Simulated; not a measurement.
# CH3Si (doublet): trial inputs and their diagnosis at a displaced geometry (v2)

3 inputs are run for CH3Si (doublet) as typed; the log has to tell whether the result can be used and what must change.

Computed with an electronic-structure code, Gaussian basis. Level: the settings change from run to run.

21 further runs of the same task are left out: 7 that didn't finish, 14 set aside as unsound or not needed.

### Step 1. The system

The geometry is a PBE0/def2-TZVP stationary point (not a proven minimum) with its atoms shifted at random (size 0.100 Å).

5 atoms, charge 0, spin multiplicity 2.

Atoms are counted from 1 here; the program's logs count them from 0.

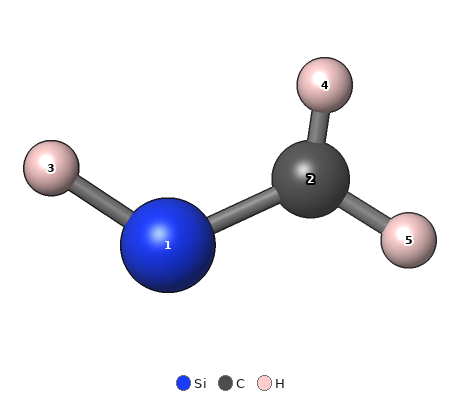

The structure; silicon blue, carbon dark grey, hydrogen pink; atoms are numbered from 1 in the order of the file.

### Step 2. Attempt 1

in.yaml

```yaml
crystal:
  periodic: [false, false, false]
  atoms:
    - {symbol: Si, position_ang: [0.050637, -0.086630, 0.554883]}
    - {symbol: C, position_ang: [-0.114237, 0.098889, -1.128877]}
    - {symbol: H, position_ang: [-0.037617, 1.076663, 1.469096]}
    - {symbol: H, position_ang: [0.045492, 1.001655, -1.567259]}
    - {symbol: H, position_ang: [-0.057567, -0.842808, -1.911434]}
basis:
  gaussian: {orbitals: cc-pVDZ}
magnetization: {spin_polarized: true, initial_magnetization: 2}
hamiltonian: {xc: hf}
accuracy: high
output: {forces: true, orbitals: {seedname: orbitals}}
```

Command:

```
$ dft run in.yaml --threads 1 --pin off --events-out ev --progress --plain --max-ram 2393MiB
```

Output:

```text
Error: a molecule whose nuclei and cores have a total charge of 23 cannot have a net charge of 0 together with 2 unpaired electrons
```

Run time: 0.03 s. Hardware: 1 thread of Arm Neoverse V1, shared host.

What is wrong: The run was refused. The number of unpaired electrons doesn't fit the electron count. Cure: make charge and initial_magnetization agree.

### Step 3. Attempt 2

in.yaml

```yaml
crystal:
  periodic: [false, false, false]
  atoms:
    - {symbol: Si, position_ang: [0.050637, -0.086630, 0.554883]}
    - {symbol: C, position_ang: [-0.114237, 0.098889, -1.128877]}
    - {symbol: H, position_ang: [-0.037617, 1.076663, 1.469096]}
    - {symbol: H, position_ang: [0.045492, 1.001655, -1.567259]}
    - {symbol: H, position_ang: [-0.057567, -0.842808, -1.911434]}
basis:
  gaussian: {orbitals: aug-cc-pVDZ}
magnetization: {spin_polarized: false, initial_magnetization: 1}
correlation: {method: fic_mrcisd_q, electrons: valence, active_space: {window: {electrons: 3, orbitals: 3}, states: [{multiplicity: 2, weights: [1, 1]}], root: 5}}
scf: {lower_state_search: off}
```

The command is unchanged.

Output:

```text
Error: the active space averages no state 5, counted from zero
```

It took 0.03 s on 1 thread of Arm Neoverse V1, shared host.

What is wrong: The run was refused. The root asked for lies beyond the states averaged. To mend it, average more states or name a lower root.

### Step 4. Attempt 3

in.yaml

```yaml
crystal:
  periodic: [false, false, false]
  atoms:
    - {symbol: Si, position_ang: [0.050637, -0.086630, 0.554883]}
    - {symbol: C, position_ang: [-0.114237, 0.098889, -1.128877]}
    - {symbol: H, position_ang: [-0.037617, 1.076663, 1.469096]}
    - {symbol: H, position_ang: [0.045492, 1.001655, -1.567259]}
    - {symbol: H, position_ang: [-0.057567, -0.842808, -1.911434]}
basis:
  gaussian: {orbitals: cc-pVDZ}
magnetization: {spin_polarized: false, initial_magnetization: 1}
correlation: {method: mp2, frozen_orbitals: {Si: 0}}
output: {forces: true}
```

The command is unchanged.

Output:

```text
Functional definition: HF
  name "HF"
  cite "Fock, Z. Phys. 61, 126 (1930) doi:10.1007/BF01340294"
  parent pbe
  exchange = exact_x
  correlation = 0
Error: "frozen_orbitals" has no count for C
```

Wall time 0.06 s (1 thread of Arm Neoverse V1, shared host).

Diagnosis: The run was refused. The frozen-orbital counts are incomplete or too large. Fix: leave frozen_orbitals out, or give each element a count that its core has.

### Step 5. How the runs ended

```tsv
attempt	level	ended	cause	time
1	HF/cc-pVDZ	refused	the number of unpaired electrons doesn't fit the electron count	0.03 s
2	MRCISD+Q(3,3)/aug-cc-pVDZ	refused	the root asked for lies beyond the states averaged	0.03 s
3	MP2 on ROHF/cc-pVDZ	refused	the frozen-orbital counts are incomplete or too large	0.06 s
```

3 refused.
